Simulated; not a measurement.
# C₄H₇Al: one molecule under many settings

How do the results and run time of C₄H₇Al respond when the settings are drawn wide?

Program: an electronic-structure code, Gaussian basis. Level of theory: the settings change from run to run. These are calculated values, not measurements.

### Step 1. The relaxed structure

An earlier PBE0-D4 in a triple-zeta def2 set relaxation fixed the geometry.

12 atoms, charge 0, spin multiplicity 1.

Atoms are counted from 1 here; the program's logs count them from 0.

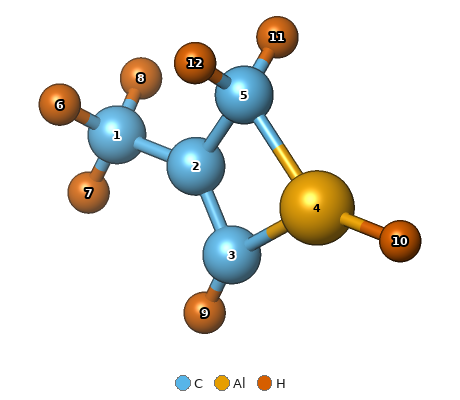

The geometry (carbon blue, aluminium amber, hydrogen orange); atoms are numbered from 1 in the order of the file.

### Step 2. revPBE/cc-pVTZ-DK

Set apart from the defaults: charge +1, multiplicity 2, D3(BJ) dispersion.

in.yaml reads:

```yaml
crystal:
  periodic: [false, false, false]
  atoms:
    - {symbol: C, position_ang: [-1.330867, -0.497592, 0.886417]}
    - {symbol: C, position_ang: [-0.065300, -0.024797, 0.249353]}
    - {symbol: C, position_ang: [1.036233, 0.441579, 0.888878]}
    - {symbol: Al, position_ang: [1.831514, 0.692573, -0.822348]}
    - {symbol: C, position_ang: [0.067227, -0.042089, -1.273130]}
    - {symbol: H, position_ang: [-2.179778, 0.089843, 0.521375]}
    - {symbol: H, position_ang: [-1.295136, -0.429695, 1.974803]}
    - {symbol: H, position_ang: [-1.531221, -1.535725, 0.601403]}
    - {symbol: H, position_ang: [1.086827, 0.508843, 1.970178]}
    - {symbol: H, position_ang: [3.167498, 1.213034, -1.508044]}
    - {symbol: H, position_ang: [-0.023793, -1.050681, -1.688122]}
    - {symbol: H, position_ang: [-0.686305, 0.579508, -1.766563]}
basis:
  gaussian: {orbitals: cc-pVTZ-DK}
total_charge: 1
magnetization: {spin_polarized: true, initial_magnetization: 1}
hamiltonian: {xc: {name: revPBE}, dispersion: d3bj}
output: {forces: true}
```

On the command line:

```console
$ dft run in.yaml --threads 4 --pin off --events-out ev --progress --plain --max-ram 10444MiB
```

Log:

```text
Functional definition: revPBE
  name "revPBE"
  cite "Zhang & Yang, Phys. Rev. Lett. 80, 890 (1998) doi:10.1103/PhysRevLett.80.890"
  cite "Perdew, Burke & Ernzerhof, Phys. Rev. Lett. 77, 3865 (1996) doi:10.1103/PhysRevLett.77.3865"
  parameter kappa = 1.245
  parameter beta = 0.06672455060314922
  exchange = pbe_x(kappa = kappa, mu = beta*pi^2/3)
  correlation = pbe_c(beta = beta)
1350 factors; their error is unknown
mean field evaluation 1: about -10826.6870 eV, gradient 7.7e1 eV
mean field evaluation 2: about -10493.2029 eV, gradient 2.0e2 eV
mean field evaluation 4: about -10851.2199 eV, gradient 4.1e1 eV
mean field evaluation 8: about -10860.9291 eV, gradient 8.8e0 eV
mean field evaluation 16: about -10861.6804 eV, gradient 1.8e-1 eV
mean field evaluation 32: about -10861.6416 eV, gradient 1.3e-2 eV
mean field -10861.65523153 eV, -399.1584674642 hartree, gradient 8.0e-6 eV, S^2 0.754061; 6 other end points of the search recorded, 0 dependent functions left out
the calculation of the forces begins
reference -10861.65528866 eV, -399.1584695637 hartree; 22, 21 occupied and 230, 231 virtual orbitals, 1350 factors
Total energy: -10862.27660573 eV, -399.1813025450 hartree
Relativity: scalar
Atom 0 at    -1.330867    -0.497592     0.886417 Å, force    -0.822878     0.595000     0.048018 eV/Å
Atom 1 at    -0.065300    -0.024797     0.249353 Å, force     0.712170    -0.506039    -0.841848 eV/Å
Atom 2 at     1.036233     0.441579     0.888878 Å, force     0.516307     0.340736     1.594179 eV/Å
Atom 3 at     1.831514     0.692573    -0.822348 Å, force     0.590469     0.517878     0.131160 eV/Å
Atom 4 at     0.067227    -0.042089    -1.273130 Å, force    -1.583917    -0.586351    -0.263961 eV/Å
Atom 5 at    -2.179778     0.089843     0.521375 Å, force    -0.317272     0.020969    -0.011255 eV/Å
Atom 6 at    -1.295136    -0.429695     1.974803 Å, force     0.176147     0.190236     0.145946 eV/Å
Atom 7 at    -1.531221    -1.535725     0.601403 Å, force     0.151847    -0.187180    -0.303199 eV/Å
Atom 8 at     1.086827     0.508843     1.970178 Å, force     0.251043    -0.084826     0.177946 eV/Å
Atom 9 at     3.167498     1.213034    -1.508044 Å, force     0.138497    -0.064928    -0.198670 eV/Å
Atom 10 at    -0.023793    -1.050681    -1.688122 Å, force     0.560891    -0.171377    -0.524468 eV/Å
Atom 11 at    -0.686305     0.579508    -1.766563 Å, force    -0.373305    -0.064118     0.046153 eV/Å
Dipole moment:     0.117213     0.002571    -0.194193 e Å
```

Run time: 13 s. Hardware: 4 threads of AMD EPYC 7B13, shared host; peak memory 0.8 GiB.

Largest force 1.710 eV/Å, ⟨S²⟩ 0.754.

### Step 3. PBE/pcseg-2

This run has multiplicity 3, density fitting with def2-universal-jkfit, the search for lower states set to off.

Changes to in.yaml since step 2:

```diff
@@ -16,6 +16,6 @@
 basis:
-  gaussian: {orbitals: cc-pVTZ-DK}
-total_charge: 1
-magnetization: {spin_polarized: true, initial_magnetization: 1}
-hamiltonian: {xc: {name: revPBE}, dispersion: d3bj}
+  gaussian: {orbitals: pcseg-2, fitting: {mean_field: def2-universal-jkfit}}
+magnetization: {spin_polarized: true, initial_magnetization: 2}
+hamiltonian: {xc: {name: PBE}}
+scf: {lower_state_search: off}
 output: {forces: true}
```

Same command.

Log:

```text
Functional definition: PBE
  name "PBE"
  cite "Perdew, Burke & Ernzerhof, Phys. Rev. Lett. 77, 3865 (1996) doi:10.1103/PhysRevLett.77.3865"
  parent pbe
  parameter kappa = 0.804
  parameter beta = 0.06672455060314922
  exchange = pbe_x(kappa = kappa, mu = beta*pi^2/3)
  correlation = pbe_c(beta = beta)
these checks for a lower state are left out or cut short: stability, starts, cluster_reference, orbital_swaps, neighbouring_geometries, increment
554 factors; integrals over basis functions are off by at most 1.3e0 eV
mean field evaluation 1: about -10807.9467 eV, gradient 7.9e1 eV
mean field evaluation 2: about -10382.4471 eV, gradient 2.2e2 eV
mean field evaluation 4: about -10833.7298 eV, gradient 4.3e1 eV
mean field evaluation 8: about -10845.8392 eV, gradient 6.3e0 eV
mean field evaluation 16: about -10846.2036 eV, gradient 5.5e-2 eV
mean field evaluation 32: about -10846.2036 eV, gradient 7.4e-5 eV
mean field -10846.20362481 eV, -398.5906313907 hartree, gradient 5.2e-6 eV, S^2 2.005123; 0 other end points of the search recorded, 0 dependent functions left out
the calculation of the forces begins
reference -10846.20368973 eV, -398.5906337767 hartree; 23, 21 occupied and 229, 231 virtual orbitals, 554 factors
Total energy: -10846.20368973 eV, -398.5906337767 hartree
Atom 0 at    -1.330867    -0.497592     0.886417 Å, force     0.147667     0.742322    -0.109097 eV/Å
Atom 1 at    -0.065300    -0.024797     0.249353 Å, force    -4.772702    -2.513379    -2.420619 eV/Å
Atom 2 at     1.036233     0.441579     0.888878 Å, force     3.815215     1.678408     2.096796 eV/Å
Atom 3 at     1.831514     0.692573    -0.822348 Å, force     1.267146     0.661885    -0.571522 eV/Å
Atom 4 at     0.067227    -0.042089    -1.273130 Å, force    -0.069194     0.044178     1.018089 eV/Å
Atom 5 at    -2.179778     0.089843     0.521375 Å, force    -0.469947     0.048258     0.016383 eV/Å
Atom 6 at    -1.295136    -0.429695     1.974803 Å, force    -0.013893     0.052745     0.219074 eV/Å
Atom 7 at    -1.531221    -1.535725     0.601403 Å, force    -0.064650    -0.309432    -0.116824 eV/Å
Atom 8 at     1.086827     0.508843     1.970178 Å, force     0.152986    -0.099754     0.236124 eV/Å
Atom 9 at     3.167498     1.213034    -1.508044 Å, force     0.099229    -0.044712    -0.053284 eV/Å
Atom 10 at    -0.023793    -1.050681    -1.688122 Å, force     0.375462    -0.231939    -0.378859 eV/Å
Atom 11 at    -0.686305     0.579508    -1.766563 Å, force    -0.467319    -0.028581     0.063740 eV/Å
Dipole moment:    -0.504429    -0.210635     0.190274 e Å
Checks for a lower state left out: stability, starts, cluster_reference, orbital_swaps, neighbouring_geometries, increment
```

Run time: 3 s. Hardware: 4 threads of AMD EPYC 7B13, shared host; peak memory 0.36 GiB.

Largest force 5.912 eV/Å, dipole 2.78 D, ⟨S²⟩ 2.005.

### Step 4. LC-wPBE/aug-cc-pVTZ

Set apart from the defaults: unrestricted orbitals, a grid of angular degree 23.

Changes to in.yaml since step 3:

```diff
@@ -16,6 +16,4 @@
 basis:
-  gaussian: {orbitals: pcseg-2, fitting: {mean_field: def2-universal-jkfit}}
-magnetization: {spin_polarized: true, initial_magnetization: 2}
-hamiltonian: {xc: {name: PBE}}
-scf: {lower_state_search: off}
-output: {forces: true}
+  gaussian: {orbitals: aug-cc-pVTZ, final_grid: {core_spheres: 8, valence_spheres: 7, degree: 23}}
+magnetization: {spin_polarized: true, initial_magnetization: 0}
+hamiltonian: {xc: {name: LC-wPBE}}
```

The command is unchanged.

Log:

```text
Functional definition: LC-wPBE
  name "LC-wPBE"
  cite "Vydrov & Scuseria, J. Chem. Phys. 125, 234109 (2006) doi:10.1063/1.2409292"
  cite "Heyd & Scuseria, J. Chem. Phys. 120, 7274 (2004) doi:10.1063/1.1668634"
  cite "Ernzerhof & Perdew, J. Chem. Phys. 109, 3313 (1998) doi:10.1063/1.476928"
  cite "Perdew, Burke & Ernzerhof, Phys. Rev. Lett. 77, 3865 (1996) doi:10.1103/PhysRevLett.77.3865"
  parent pbe
  parameter omega = 0.4/bohr
  exchange = pbe_x_sr(omega) + exact_x_lr(omega)
  correlation = pbe_c
1588 factors; their error is unknown
925 factors; integrals over basis functions are off by at most 4.0e-5 eV
mean field evaluation 1: about -10846.0549 eV, gradient 4.1e1 eV
mean field evaluation 2: about -10849.6328 eV, gradient 3.1e1 eV
mean field evaluation 4: about -10854.4236 eV, gradient 2.0e0 eV
mean field evaluation 8: about -10854.4485 eV, gradient 1.4e-1 eV
mean field evaluation 16: about -10854.4084 eV, gradient 4.3e-4 eV
mean field -10854.40838494 eV, -398.8921507642 hartree, gradient 2.3e-5 eV, S^2 0.000000; 0 other end points of the search recorded, 0 dependent functions left out
reference -10854.40838495 eV, -398.8921507646 hartree; 22, 22 occupied and 373, 373 virtual orbitals, 1588 factors
Total energy: -10854.40838495 eV, -398.8921507646 hartree
```

Run time: 12 s. Hardware: 4 threads of AMD EPYC 7B13, shared host; peak memory 1.6 GiB.

⟨S²⟩ 0.000.

### Step 5. PBE0-DH/def2-mTZVPP

Set apart from the defaults: charge +1, multiplicity 2, atoms shaken by 0.03 Å, density fitting with def2-universal-jkfit, finite nuclei.

in.yaml reads:

```yaml
crystal:
  periodic: [false, false, false]
  atoms:
    - {symbol: C, position_ang: [-1.315681, -0.523807, 0.864226]}
    - {symbol: C, position_ang: [-0.039575, -0.008878, 0.233849]}
    - {symbol: C, position_ang: [1.094159, 0.472227, 0.876091]}
    - {symbol: Al, position_ang: [1.819779, 0.735005, -0.815229]}
    - {symbol: C, position_ang: [0.117588, -0.031210, -1.299529]}
    - {symbol: H, position_ang: [-2.182968, 0.098730, 0.484899]}
    - {symbol: H, position_ang: [-1.309331, -0.402933, 1.991760]}
    - {symbol: H, position_ang: [-1.516353, -1.575063, 0.603834]}
    - {symbol: H, position_ang: [1.079786, 0.530935, 1.987314]}
    - {symbol: H, position_ang: [3.176914, 1.223423, -1.546538]}
    - {symbol: H, position_ang: [-0.066107, -1.069238, -1.649746]}
    - {symbol: H, position_ang: [-0.733250, 0.557328, -1.753736]}
basis:
  gaussian: {orbitals: def2-mTZVPP, fitting: {mean_field: def2-universal-jkfit}, nuclear_model: gaussian}
total_charge: 1
magnetization: {spin_polarized: true, initial_magnetization: 1}
hamiltonian: {xc: {name: PBE0-DH}}
output: {forces: true}
```

The command is unchanged.

Log:

```text
Functional definition: PBE0-DH
  name "PBE0-DH"
  cite "Brémond & Adamo, J. Chem. Phys. 135, 024106 (2011) doi:10.1063/1.3604569"
  cite "Perdew, Burke & Ernzerhof, Phys. Rev. Lett. 77, 3865 (1996) doi:10.1103/PhysRevLett.77.3865"
  parameter a = 1/2
  parameter c = 1/8
  exchange = (1 - a)*pbe_x + a*exact_x
  correlation = (1 - c)*pbe_c + c*(mp2_os + mp2_ss)
554 factors; integrals over basis functions are off by at most 3.7e-1 eV
mean field evaluation 1: about -10820.4379 eV, gradient 5.4e1 eV
mean field evaluation 2: about -10820.4363 eV, gradient 5.4e1 eV
mean field evaluation 4: about -10836.1969 eV, gradient 1.2e1 eV
mean field evaluation 8: about -10837.5041 eV, gradient 8.2e-1 eV
mean field evaluation 16: about -10837.5923 eV, gradient 2.0e-1 eV
mean field evaluation 32: about -10837.9376 eV, gradient 9.9e-1 eV
mean field evaluation 64: about -10820.4947 eV, gradient 3.8e1 eV
mean field evaluation 96: about -10837.5904 eV, gradient 3.3e-1 eV
mean field -10838.07057682 eV, -398.2917473902 hartree, gradient 1.4e-6 eV, S^2 0.753749; 6 other end points of the search recorded, 0 dependent functions left out
9 core orbitals not correlated: weight in the atoms' cores, before any rotation towards them, 1.000 or more for the frozen orbitals, at most 0.000 for the correlated occupied ones
reference -10838.07059840 eV, -398.2917481833 hartree; 13, 12 occupied and 111, 112 virtual orbitals, 554 factors
second order -19.63207322 eV of doubles, -0.00000000 eV of singles
the calculation of the forces begins
Total energy: -10840.52460756 eV, -398.3819313562 hartree
Atom 0 at    -1.315681    -0.523807     0.864226 Å, force     0.281374     1.314953     1.221901 eV/Å
Atom 1 at    -0.039575    -0.008878     0.233849 Å, force    -3.889981    -1.979204    -1.614999 eV/Å
Atom 2 at     1.094159     0.472227     0.876091 Å, force    -0.037700     0.383471     3.496293 eV/Å
Atom 3 at     1.819779     0.735005    -0.815229 Å, force     2.917653     0.824351    -3.150779 eV/Å
Atom 4 at     0.117588    -0.031210    -1.299529 Å, force    -1.012846     0.243372     1.644996 eV/Å
Atom 5 at    -2.182968     0.098730     0.484899 Å, force     0.914552    -0.744161     0.144690 eV/Å
Atom 6 at    -1.309331    -0.402933     1.991760 Å, force     0.073567    -0.301409    -1.395589 eV/Å
Atom 7 at    -1.516353    -1.575063     0.603834 Å, force     0.105856     0.368575    -0.105150 eV/Å
Atom 8 at     1.079786     0.530935     1.987314 Å, force     0.297576     0.025013    -1.003804 eV/Å
Atom 9 at     3.176914     1.223423    -1.546538 Å, force    -0.653064    -0.149787     0.502355 eV/Å
Atom 10 at    -0.066107    -1.069238    -1.649746 Å, force     0.162938     0.442566     0.026432 eV/Å
Atom 11 at    -0.733250     0.557328    -1.753736 Å, force     0.840075    -0.427740     0.233655 eV/Å
Dipole moment:    -0.229665    -0.039080     0.244458 e Å
```

Wall time 14 s (4 threads of AMD EPYC 7B13, shared host); peak memory 0.39 GiB.

Largest force 4.654 eV/Å, ⟨S²⟩ 0.754.

### Step 6. MP2/cc-pVTZ-DK

This run has charge +1, multiplicity 2, restricted open-shell orbitals, coordinates scaled by 0.92, density fitting with def2-universal-jkfit, relativity set to scalar.

in.yaml reads:

```yaml
crystal:
  periodic: [false, false, false]
  atoms:
    - {symbol: C, position_ang: [-1.224398, -0.457785, 0.815503]}
    - {symbol: C, position_ang: [-0.060076, -0.022813, 0.229405]}
    - {symbol: C, position_ang: [0.953334, 0.406253, 0.817768]}
    - {symbol: Al, position_ang: [1.684993, 0.637167, -0.756560]}
    - {symbol: C, position_ang: [0.061849, -0.038722, -1.171280]}
    - {symbol: H, position_ang: [-2.005395, 0.082656, 0.479665]}
    - {symbol: H, position_ang: [-1.191525, -0.395319, 1.816818]}
    - {symbol: H, position_ang: [-1.408723, -1.412867, 0.553291]}
    - {symbol: H, position_ang: [0.999881, 0.468135, 1.812564]}
    - {symbol: H, position_ang: [2.914098, 1.115991, -1.387401]}
    - {symbol: H, position_ang: [-0.021890, -0.966627, -1.553072]}
    - {symbol: H, position_ang: [-0.631400, 0.533147, -1.625238]}
basis:
  gaussian: {orbitals: cc-pVTZ-DK, fitting: {mean_field: def2-universal-jkfit}}
total_charge: 1
magnetization: {spin_polarized: false, initial_magnetization: 1}
hamiltonian: {xc: {name: HF}, pseudopotentials: {relativity: scalar}}
correlation: {method: mp2}
output: {forces: true}
```

Same command.

Log:

```text
Functional definition: HF
  name "HF"
  cite "Fock, Z. Phys. 61, 126 (1930) doi:10.1007/BF01340294"
  parent pbe
  exchange = exact_x
  correlation = 0
554 factors; integrals over basis functions are off by at most 1.0e0 eV
mean field evaluation 1: about -10806.2370 eV, gradient 6.3e1 eV
mean field evaluation 2: about -10810.2289 eV, gradient 5.2e1 eV
mean field evaluation 4: about -10818.4022 eV, gradient 3.1e0 eV
mean field evaluation 8: about -10818.4449 eV, gradient 6.5e-3 eV
mean field evaluation 16: about -10818.2541 eV, gradient 2.6e0 eV
mean field evaluation 32: about -10818.0911 eV, gradient 2.0e0 eV
mean field -10818.44488523 eV, -397.5705165268 hartree, gradient 6.9e-6 eV, S^2 0.750000; 7 other end points of the search recorded, 0 dependent functions left out
mean field evaluation 64: about -10818.4727 eV, gradient 2.0e-4 eV
mean field evaluation 96: about -10818.0812 eV, gradient 3.4e0 eV
9 core orbitals not correlated: weight in the atoms' cores, before any rotation towards them, 1.000 or more for the frozen orbitals, at most 0.000 for the correlated occupied ones
reference -10818.44488523 eV, -397.5705165268 hartree; 13, 12 occupied and 230, 231 virtual orbitals, 554 factors
second order -18.37372866 eV of doubles, -0.05336733 eV of singles
the calculation of the forces begins
Total energy: -10836.87198122 eV, -398.2476998140 hartree
Relativity: scalar
Atom 0 at    -1.224398    -0.457785     0.815503 Å, force     0.094454     0.242564     1.315529 eV/Å
Atom 1 at    -0.060076    -0.022813     0.229405 Å, force    -8.662320    -3.733523    -4.280170 eV/Å
Atom 2 at     0.953334     0.406253     0.817768 Å, force     7.798732     3.434778     6.915616 eV/Å
Atom 3 at     1.684993     0.637167    -0.756560 Å, force     4.811475     1.815624    -4.319388 eV/Å
Atom 4 at     0.061849    -0.038722    -1.171280 Å, force     1.358121     0.487695    -0.512887 eV/Å
Atom 5 at    -2.005395     0.082656     0.479665 Å, force    -2.964840     1.823479    -1.403844 eV/Å
Atom 6 at    -1.191525    -0.395319     1.816818 Å, force    -0.052234     0.157691     3.655566 eV/Å
Atom 7 at    -1.408723    -1.412867     0.553291 Å, force    -0.808356    -3.476038    -1.163540 eV/Å
Atom 8 at     0.999881     0.468135     1.812564 Å, force     0.249575     0.199254     3.795756 eV/Å
Atom 9 at     2.914098     1.115991    -1.387401 Å, force     1.571755     0.606928    -0.670879 eV/Å
Atom 10 at    -0.021890    -0.966627    -1.553072 Å, force    -0.589273    -3.441913    -1.559905 eV/Å
Atom 11 at    -0.631400     0.533147    -1.625238 Å, force    -2.807089     1.883461    -1.771853 eV/Å
Dipole moment:    -0.211332    -0.081479     0.235067 e Å
```

Run time: 30 s. Hardware: 4 threads of AMD EPYC 7B13, shared host; peak memory 0.82 GiB.

Largest force 10.975 eV/Å.

### Step 7. wB97M-V/def2-SVP

Options: charge -1, multiplicity 2, the search for lower states set to light.

in.yaml reads:

```yaml
crystal:
  periodic: [false, false, false]
  atoms:
    - {symbol: C, position_ang: [-1.330867, -0.497592, 0.886417]}
    - {symbol: C, position_ang: [-0.065300, -0.024797, 0.249353]}
    - {symbol: C, position_ang: [1.036233, 0.441579, 0.888878]}
    - {symbol: Al, position_ang: [1.831514, 0.692573, -0.822348]}
    - {symbol: C, position_ang: [0.067227, -0.042089, -1.273130]}
    - {symbol: H, position_ang: [-2.179778, 0.089843, 0.521375]}
    - {symbol: H, position_ang: [-1.295136, -0.429695, 1.974803]}
    - {symbol: H, position_ang: [-1.531221, -1.535725, 0.601403]}
    - {symbol: H, position_ang: [1.086827, 0.508843, 1.970178]}
    - {symbol: H, position_ang: [3.167498, 1.213034, -1.508044]}
    - {symbol: H, position_ang: [-0.023793, -1.050681, -1.688122]}
    - {symbol: H, position_ang: [-0.686305, 0.579508, -1.766563]}
basis:
  gaussian: {orbitals: def2-SVP}
total_charge: -1
magnetization: {spin_polarized: true, initial_magnetization: 1}
hamiltonian: {xc: {name: wB97M-V}}
scf: {lower_state_search: light}
output: {forces: true}
```

The command is unchanged.

Log:

```text
Functional definition: wB97M-V
  name "wB97M-V"
  cite "Mardirossian & Head-Gordon, J. Chem. Phys. 144, 214110 (2016) doi:10.1063/1.4952647"
  cite "Becke, J. Chem. Phys. 107, 8554 (1997) doi:10.1063/1.475007"
  cite "Vydrov & Van Voorhis, J. Chem. Phys. 133, 244103 (2010) doi:10.1063/1.3521275"
  # Of w^i u^j: cxij and so on, Table III.
  parameter omega = 0.3/bohr
  parameter cx = 0.15
  parameter cx01 = 1.007
  parameter cx10 = 0.259
  parameter css00 = 0.443
  parameter css04 = -1.437
  parameter css10 = -4.535
  parameter css20 = -3.390
  parameter css43 = 4.278
  parameter cos00 = 1.000
  parameter cos10 = 1.358
  parameter cos20 = 2.924
  parameter cos21 = -8.812
  parameter cos60 = -1.390
  parameter cos61 = 9.142
  parameter b = 6.0
  parameter c = 0.01
  gx(w, u) = 1 - cx + cx01*u + cx10*w
  gss(w, u) = css00 + css04*u^4 + css10*w + css20*w^2 + css43*w^4*u^3
  gos(w, u) = cos00 + cos10*w + (cos20 + cos21*u)*w^2 + (cos60 + cos61*u)*w^6
  exchange = spin_sum(e_x_unif_sr(omega)*gx(b97_w, b97_u_x)) + cx*exact_x_sr(omega) + exact_x_lr(omega)
  correlation = spin_sum(e_c_pw_mod_same_spin*gss(b97_w, b97_u_same))
      + integral(e_c_pw_mod_opposite_spin*gos(b97_w_opposite, b97_u_opposite)) + vv10(b, c)
1107 factors; integrals over basis functions are off by at most 1.2e-3 eV
324 factors; integrals over basis functions are off by at most 1.0e-5 eV
mean field evaluation 1: about -10846.1715 eV, gradient 2.1e1 eV
mean field evaluation 2: about -10847.1503 eV, gradient 1.8e1 eV
mean field evaluation 4: about -10848.9129 eV, gradient 1.3e0 eV
mean field evaluation 8: about -10849.0965 eV, gradient 1.5e-1 eV
mean field evaluation 16: about -10849.0980 eV, gradient 3.3e-3 eV
mean field -10849.09798462 eV, -398.6969971522 hartree, gradient 3.4e-5 eV, S^2 0.758572; 0 other end points of the search recorded, 0 dependent functions left out
the calculation of the forces begins
reference -10849.09803202 eV, -398.6969988938 hartree; 23, 22 occupied and 86, 87 virtual orbitals, 1107 factors
Total energy: -10849.09803202 eV, -398.6969988938 hartree
Atom 0 at    -1.330867    -0.497592     0.886417 Å, force     0.114667     0.026155    -0.183487 eV/Å
Atom 1 at    -0.065300    -0.024797     0.249353 Å, force    -0.738489    -0.310189    -0.115231 eV/Å
Atom 2 at     1.036233     0.441579     0.888878 Å, force     0.490513     0.204854    -0.112134 eV/Å
Atom 3 at     1.831514     0.692573    -0.822348 Å, force     1.159361     0.437821    -0.382693 eV/Å
Atom 4 at     0.067227    -0.042089    -1.273130 Å, force    -0.111911    -0.018423     0.312765 eV/Å
Atom 5 at    -2.179778     0.089843     0.521375 Å, force    -0.420387     0.167760    -0.031917 eV/Å
Atom 6 at    -1.295136    -0.429695     1.974803 Å, force    -0.035855     0.003478     0.378427 eV/Å
Atom 7 at    -1.531221    -1.535725     0.601403 Å, force    -0.195128    -0.412926    -0.002158 eV/Å
Atom 8 at     1.086827     0.508843     1.970178 Å, force    -0.088901    -0.013235     0.468261 eV/Å
Atom 9 at     3.167498     1.213034    -1.508044 Å, force     0.147612     0.054899    -0.105372 eV/Å
Atom 10 at    -0.023793    -1.050681    -1.688122 Å, force    -0.028719    -0.390992    -0.099360 eV/Å
Atom 11 at    -0.686305     0.579508    -1.766563 Å, force    -0.292764     0.250798    -0.127101 eV/Å
Dipole moment:    -0.955816    -0.365029     0.405927 e Å
```

Run time: 8.5 s. Hardware: 4 threads of AMD EPYC 7B13, shared host; peak memory 0.55 GiB.

Largest force 1.297 eV/Å, ⟨S²⟩ 0.759.

(Part 1 of 2 ends here.)
